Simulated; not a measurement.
## Single-point calculation of Co

System: Co (2 atoms in the cell).
Method: DFT PBE, scalar-relativistic, plane waves, PAW, spin-polarised.

The structure derives from an entry of the Crystallography Open Database. Figures and captions count atoms from 1; the log counts them from 0 in places.

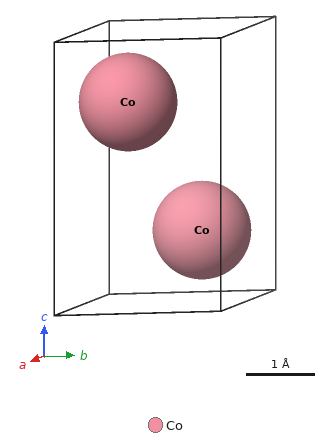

*The input geometry (spheres-only view of the cell of the calculation, seen slightly off an axis).*

### Input file
```yaml
crystal:
  lattice:
    - [2.5074, 0.0, 0.0]
    - [-1.2537, 2.1714720974, 0.0]
    - [0.0, 0.0, 4.0699]
  atoms:
    - { symbol: Co, position: [0.3333333333, 0.6666666667, 0.25], spin: 3.0 }
    - { symbol: Co, position: [0.6666666667, 0.3333333333, 0.75], spin: 3.0 }
basis:
  ecutwfc: 420
kpoints:
  mp_grid: { grid: [12, 12, 4] }
hamiltonian:
  xc: pbe
scf:
  occupations: { method: gaussian, width: 0.1 }
  lower_state_search: "off"
output:
  forces: true
  stress: true
  eigenvalues: true
  populations: true
magnetization:
  spin_polarized: true
```

Launch command:
```bash
dft run input.yaml --threads 2 --pin off --max-ram 5120MiB --backend cpu --events-out ev --progress --plain --runs-dir out
```

### Output
```
Engine: dft, aarch64-unknown-linux-gnu
Pseudopotentials: kind: paw
Pseudopotential: Co, paw, valence charge 17, recommended cutoff 420 eV (normal), Co.paw
Functional definition: PBE
  parameter kappa = 0.804
  parameter beta = 0.06672455060314922
  exchange = pbe_x(kappa = kappa, mu = beta*pi^2/3)
  correlation = pbe_c(beta = beta)
Crystal: 2 atoms, lattice volume = 22.160 Å³
Basis set: ecut = 420 eV, 415 PW (Γ), exchange–correlation on 36×36×60 points (8 copies of the dense FFT grid, shifted against one another)
Bands: 24, of which v1, the nominal top of the filled ones, is band 17 counted from 1 (16 counted from 0)
Symmetry: 24 space group operations
Space group: P63/mmc (ITA 194), of the structure as read, at distance tolerance 2.8e-5 Å
Magnetic group: BNS 194.263 (UNI 1493), of the structure as read, at distance tolerance 2.8e-5 Å
k-points: 57 of 576
Non-local potential: Co, projectors of the file, l = 0: 3, l = 1: 2, l = 2: 3, l = 3: 1
PAW form: soft (Blöchl's): semilocal exchange-correlation on the pseudo side does not see the compensation charge
PAW one-centre angular grid: Co, 590 points (default); XC on 64 Gauss nodes
Initial density: superposition of atomic densities (chi_scale 0.1, normalization cell)
Starting moments: Σ|m| = 6 μB on 2 of 2 sites
Initial wavefunctions: pseudopotential atomic-orbital guess
Functional: x = pbe(κ = 0.804, μ = 0.2195149727645171), c = pbe(β = 0.06672455060314922)
iter 1 solved again at ethr=1.03e-3 eV; its pass at ethr=3.10e-3 eV (dr2=3.51e-1 eV) is discarded
SCF iter   1: F=—  HF=-10251.817591 eV  |F-HF|=—  |Δ(HF+E_count)|=         —  Δρ=1.27e-1 (↑1.27e-1 ↓8.13e-2)  dr2=3.51e-1  dr2_m=2.16e0  M=3.789 μB ∫|m|=4.004 μB  β_m=0.30  ethr=1.03e-3  ⟨swp⟩=1.0  Hψ=13691  notcnv=0
Mixer restart at iter 1: flushing history
preconditioner: auto → none  [metal: Δε(μ)=0.033 eV  Ē_g=10.868 eV  σ=0.100 eV  W_gap=0.19  n_scr=8 (ndim 8)  ℏωp=33.5 eV  f_vac=0.000  D(μ)=2.15/eV (n_scr^D=22)  sad-step TF]
spin-set hold released at iteration 1 (the charge has settled, or the pull on large starting moments outlasts its swing): the magnetisation degrees of freedom join the quasi-Newton model from the next iteration; the mixer history was flushed
SCF iter   2: F=—  HF=-10251.999150 eV  |F-HF|=—  |Δ(HF+E_count)|=   1.82e-1  Δρ=9.06e-2 (↑9.06e-2 ↓7.90e-2)  dr2=3.35e-2  dr2_m=1.45e0  M=3.560 μB ∫|m|=3.857 μB  β_m=0.64  ethr=1.03e-3  ⟨swp⟩=2.0  Hψ=3504  notcnv=0
SCF iter   3: F=—  HF=-10252.988629 eV  |F-HF|=—  |Δ(HF+E_count)|=   9.89e-1  Δρ=7.95e-2 (↑7.95e-2 ↓7.94e-2)  dr2=3.04e0  dr2_m=2.03e-3  M=3.340 μB ∫|m|=3.696 μB  β_m=0.65  ethr=9.84e-5  ⟨swp⟩=3.3  Hψ=7280  notcnv=0  defer=58
SCF iter   4: F=—  HF=-10252.282136 eV  |F-HF|=—  |Δ(HF+E_count)|=   7.06e-1  Δρ=1.83e-2 (↑1.83e-2 ↓1.02e-2)  dr2=8.38e-3  dr2_m=3.92e-2  M=3.239 μB ∫|m|=3.606 μB  β_m=0.72  ethr=9.84e-5  ⟨swp⟩=3.2  Hψ=6965  notcnv=0  defer=211
SCF iter   5: F=—  HF=-10252.297679 eV  |F-HF|=—  |Δ(HF+E_count)|=   1.55e-2  Δρ=5.03e-3 (↑5.03e-3 ↓1.73e-3)  dr2=4.43e-3  dr2_m=8.07e-4  M=3.347 μB ∫|m|=3.679 μB  β_m=0.86  ethr=2.46e-5  ⟨swp⟩=1.5  Hψ=3237  notcnv=0  defer=177
SCF iter   6: F=—  HF=-10252.297903 eV  |F-HF|=—  |Δ(HF+E_count)|=   2.24e-4  Δρ=2.02e-3 (↑5.42e-4 ↓2.02e-3)  dr2=5.75e-4  dr2_m=2.04e-4  M=3.366 μB ∫|m|=3.693 μB  β_m=0.92  ethr=1.30e-5  ⟨swp⟩=1.9  Hψ=4324  notcnv=0  defer=177
SCF iter   7: F=—  HF=-10252.297841 eV  |F-HF|=—  |Δ(HF+E_count)|=   6.25e-5  Δρ=2.48e-4 (↑1.14e-4 ↓2.48e-4)  dr2=3.33e-6  dr2_m=4.40e-6  M=3.361 μB ∫|m|=3.690 μB  β_m=0.81  ethr=1.69e-6  ⟨swp⟩=2.2  Hψ=3446  notcnv=0  defer=177
SCF iter   8: F=—  HF=-10252.297855 eV  |F-HF|=—  |Δ(HF+E_count)|=   1.45e-5  Δρ=4.41e-5 (↑4.41e-5 ↓2.36e-5)  dr2=5.63e-8  dr2_m=2.14e-7  M=3.361 μB ∫|m|=3.690 μB  β_m=0.88  ethr=2.94e-10  ⟨swp⟩=6.8  Hψ=13163  notcnv=0
SCF iter   9: F=-10252.297855 eV  HF=-10252.297855 eV  |F-HF|=1.73e-9  |Δ(HF+E_count)|=   2.42e-8  Δρ=8.11e-6 (↑2.80e-6 ↓8.11e-6)  dr2=3.88e-9  dr2_m=5.60e-9  M=3.361 μB ∫|m|=3.690 μB  ethr=1.66e-10  ⟨swp⟩=3.9  Hψ=8403  notcnv=0
SCF 1 converged in 9 iterations: F = -10252.297855 eV  dr2 = 3.88e-9
  greatest PAW one-centre occupation: 1.001 electrons in one spin orbital (limit 2), on the Co atom at site 1 (counted from 0), in its partial waves of l = 1
SCF converged after 9 iterations
Magnetization: 3.3606 μB (18.6803 up, 15.3197 down)
Absolute magnetization: 3.6906 μB (∫|ρ↑−ρ↓|, with the PAW one-centre terms)
Spin contamination: 0.0599 ħ² per cell (⟨S²⟩ above its minimum at these occupations)
Per-site moments (μB) at R_I (Å): [(1.756092607475752, 1.0301526960579444), (1.7560926074757512, 1.0301526960579444)]
Free energy (F): -10252.297855 eV
Harris-Foulkes:  -10252.297855 eV  (|F-HF|=1.73e-9)
Internal energy: -10252.287825 eV  (E = F + TS)
E sigma→0 (E₀):  -10252.292840 eV
Entropy (-TS):   -0.010030 eV (-5.015 meV/atom)
Fermi energy:    18.190095 eV
--- Per-component energies (eV) ---
  E_band       = -503.204310
  E_kinetic    = 905.841212
  E_local      = -5723.886817  (includes V_loc(G=0)·N_el)
  E_nonlocal   = 908.235463
  E_hartree    = 2396.448363
  E_xc         = -317.570798
  E_vxc        = -409.771023  (∫ρ·V_xc dr)
  E_paw        = -3030.081003  (= ΣΔE_a)
  E_vpaw       = -976.514672  (= ΣTr[D̂ρ^β])
  E_aug_tail   = 0.000160  (compensation charges beyond the density's cutoff)
  E_ewald      = -5391.274405
  E_smearing   = -0.010030  (= −TS)
  E_closure    = -0.000000  (closes the sum)
  Σ components = -10252.297855   (vs F -10252.297855, Δ=0.00e0)
--- Forces (eV/Å), atoms counted from 1 ---
  atom   1  Co    -0.00000000     0.00000000     0.00000000
  atom   2  Co    -0.00000000     0.00000000     0.00000000
  max |Σ_I F_I| component: 9.25e-18 eV/Å
--- Stress (GPa, compression-positive) ---
       -2.891203       0.000000       0.000000
        0.000000      -2.891203       0.000000
        0.000000       0.000000      -3.810191
  P = ⅓ Tr σ = -3.1975 GPa (-31.975 kbar)
--- Band table (eV; the first three rows and the last of 114) ---
  k-point 0 ↑: bands = ["-77.8749", "-77.8237", "-41.2628", "-40.9961", "-40.9961", "-40.9604", "-40.9524", "-40.9524", "9.3217", "13.1110", "15.5770", "15.6210", "15.6210", "15.9206", "15.9206", "16.2669", "16.2669", "17.3285", "17.3285", "18.0169", "24.2648", "39.8699", "42.0916", "42.0916"]
  k-point 1 ↑: bands = ["-77.8675", "-77.8313", "-41.2191", "-41.0053", "-40.9897", "-40.9897", "-40.9588", "-40.9588", "9.9296", "12.8920", "15.4358", "15.5232", "15.5232", "15.7771", "15.7771", "16.3128", "16.5704", "16.5704", "17.2807", "17.2807", "27.2724", "38.6789", "40.1625", "41.8576"]
  k-point 2 ↑: bands = ["-77.8495", "-77.8495", "-41.1128", "-41.1128", "-40.9743", "-40.9743", "-40.9743", "-40.9743", "11.5285", "11.5285", "15.2835", "15.2835", "15.5572", "15.5572", "15.5572", "15.5572", "17.0256", "17.0256", "17.0256", "17.0256", "32.7638", "32.7638", "40.5570", "40.5570"]
  k-point 56 ↓: bands = ["-75.6686", "-75.6686", "-39.1134", "-39.1134", "-39.0449", "-39.0449", "-38.9147", "-38.9147", "15.7098", "15.7098", "15.7814", "15.7814", "16.5306", "16.5306", "18.0900", "18.0900", "19.3310", "19.3310", "24.4155", "24.4155", "26.0853", "26.0853", "28.1665", "28.1665"]
--- Löwdin populations: 2 sites ---
  site symbol       q [e]    m [muB]
     0     Co     16.7774     1.7480
     1     Co     16.7774     1.7480
  spilling = 0.013091 (of n_electrons = 34.000000)
```

### File populations.tsv
```
# site	symbol	l	j	q_up	q_dn
# orbitals = lowdin
# n_electrons = 34.000000
# spilling = 0.013091
0	Co	0_3S	-	0.993972	0.994270
0	Co	0_4S	-	0.467779	0.499134
0	Co	1_3P	-	2.998892	2.998781
0	Co	2_3D	-	4.802068	3.022552
1	Co	0_3S	-	0.993972	0.994270
1	Co	0_4S	-	0.467779	0.499134
1	Co	1_3P	-	2.998892	2.998781
1	Co	2_3D	-	4.802068	3.022552
```

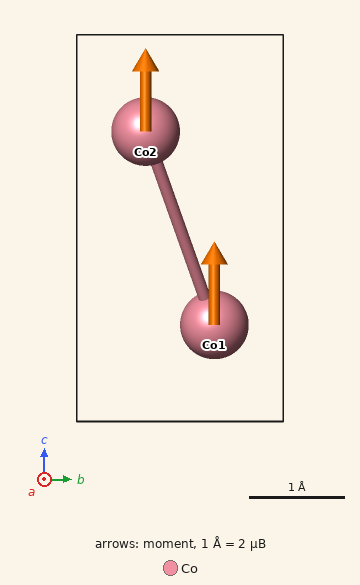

*Magnetic moments of the sites as orange arrows (ball-and-stick view of the cell of the calculation, along the a axis; atoms are numbered from 1 in the order of the input); small moments hardly show. The run is collinear, so the axis drawn is arbitrary.*

Site moments: Co1, Co2 (1.76 μB). They are counted near the atoms and needn't add up to the moment of the cell.

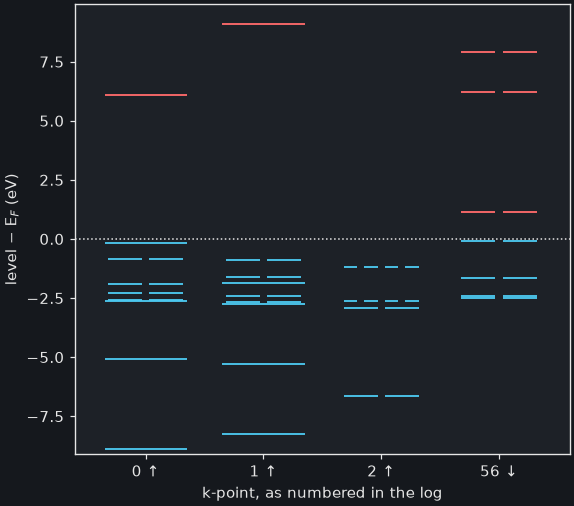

*Kohn–Sham levels near the Fermi level (dotted) at the few k-points that the log prints; levels within 0.02 eV of each other stand side by side.*

The system is metallic on the full mesh.

### Key numbers

- outcome: converged
- space group (tolerance 0.01 Å): P6₃/mmc (194)
- electrons treated: 34
- free energy: −10252.2979 eV
- Fermi energy: 18.190 eV
- gap on the k-point mesh: none (metallic)
- net moment of the cell: 3.36 μB
- integrated absolute moment: 3.69 μB
- pressure: −3.20 GPa
- largest force (length of the vector): under 0.001 eV/Å
- hardware: 2 threads of Arm Neoverse V2, 24 GiB of memory available, shared host
- wall time: 3.1 s (CPU time 5.4 s)
- peak memory: 0.3 GiB
